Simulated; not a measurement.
# Monolayer CdIBr: simulated STM

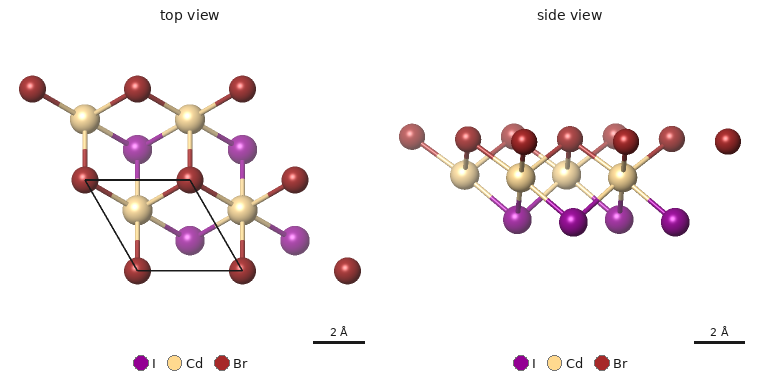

The relaxed structure from above and from the side.

The calculation used DFT PBE+D3(BJ), scalar-relativistic, plane waves, PAW. Cutoff 420 eV, 24 × 24 k-points, Gaussian smearing 0.05 eV, dipole correction. No spin polarisation. Spin–orbit coupling is left out; with I it can shift levels and gaps. The semilocal functional makes this wide gap too small, and with it the biases at which current sets in. The run couldn't confirm all of its levels under its output density. The run warns that the functional's potential is rough in the thin density of the vacuum, where the tip is; weak contrasts and barriers may feel it.

Images follow the Tersoff–Hamann model: the current is the local density of the sample's states between the Fermi level and the bias, at the tip's centre. Zero bias is put in the middle of the gap by convention. Bias windows are sharp sums over the levels of the k mesh.

```yaml
crystal:
  lattice:
    - [4.14035, 0.00000, 0.00000]
    - [-2.07018, 3.58565, 0.00000]
    - [0.00000, 0.00000, 21.30459]
  atoms:
    - { symbol: I, position: [0.66667, 0.33333, 0.42244] }
    - { symbol: Cd, position: [0.33333, 0.66667, 0.50597] }
    - { symbol: Br, position: [0.00000, 0.00000, 0.57756] }
```

The last single point, restarted from the relaxation's density, took 69 s on 1 thread of Intel(R) Xeon(R) Platinum 8488C (Sapphire Rapids) (shared host), peak memory 0.77 GiB.

## 1. One image

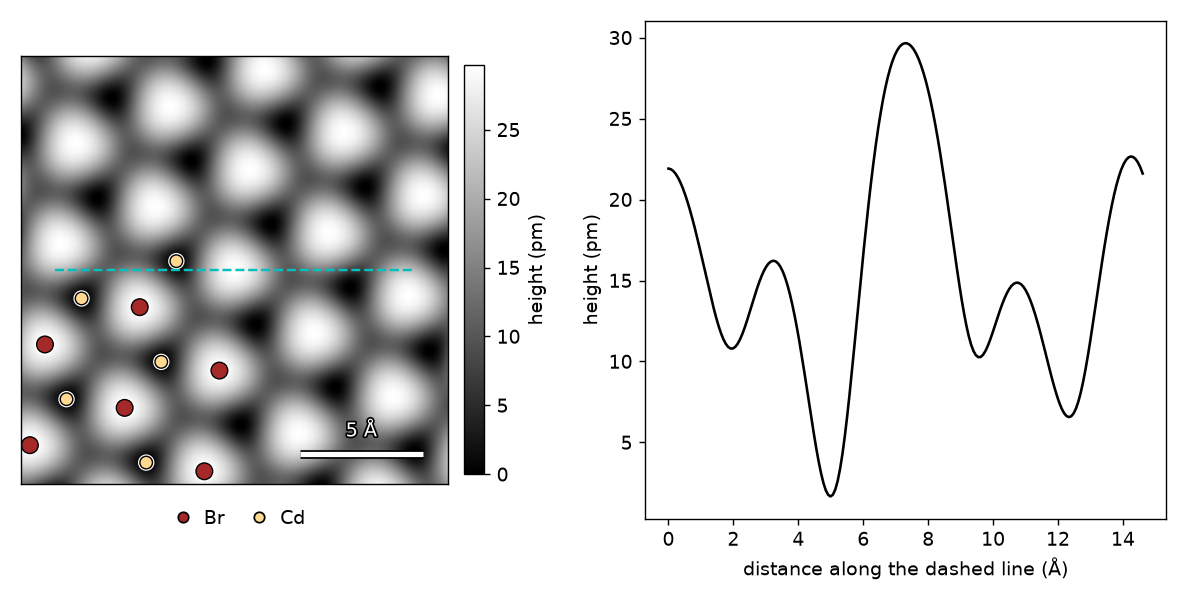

Constant-current image at a set point of 1.5 × 10⁻⁴ e/Å³ of this surface, sample bias +2.50 V. The atoms seen from above are drawn over one corner (deeper ones smaller). The right panel is the profile along the dashed line.

**Which atoms or sites appear bright, which dark, and how strong is the contrast?**

The brightest spots lie over the top Br atoms; the darkest points are over the sites above the Cd atoms 1.5 Å below the top plane. The corrugation is 30 pm at a mean tip height of 3.0 Å.

## 2. Approach curves

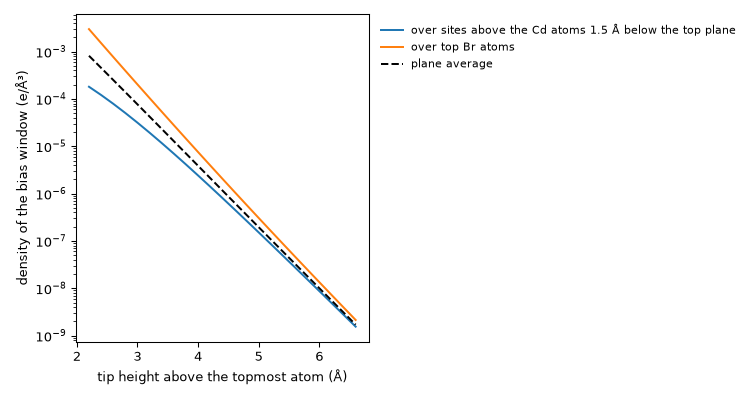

Approach curves over this surface at a sample bias of −2.50 V.

**Estimate the decay constant and the apparent barrier, and compare with the vacuum level, which the run puts 5.19 eV above zero bias.**

Near 4 Å the plane average falls as exp(−2.99 z/Å), a factor of 20 per ångström, which gives an apparent barrier of 8.5 eV (0.952 eV Å² times the slope squared). The highest filled states lie 6.48 eV under the vacuum level. The apparent barrier is above 6.48 eV. At 4 Å the 0.26 eV of states nearest the highest filled state carry under 1 % of the density. The value exceeds even the 7.69 eV between the vacuum level and the deepest states of the window, so their depth alone doesn't explain it. States away from the zone centre decay faster, since their momentum along the surface adds to the barrier, and that may account for the rest.

## 3. States by depth

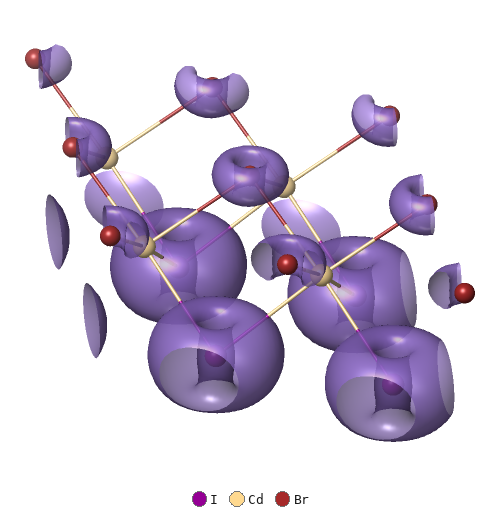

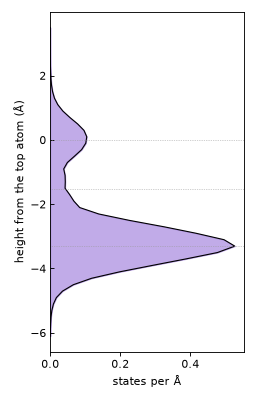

Density of all states between −1.90 and −1.55 eV (zero: the middle of the gap) of this surface: purple isosurface at 2.4 × 10⁻² e/Å³, seen from the side, tilted, and the full density summed over planes, the part near the nuclei included (dotted lines mark the atomic planes).

The first picture shows the smooth PAW orbitals' density alone; the shares below count all of it.

**Where in the slab do these states sit?**

The window holds 0.97 states per cell. Shares by plane (space cut midway between planes), top to bottom: Br 15 %, Cd 12 %, I 73 %; the outer planes' shares include the vacuum, and density in a gap between layers is shared out between the planes on either side.
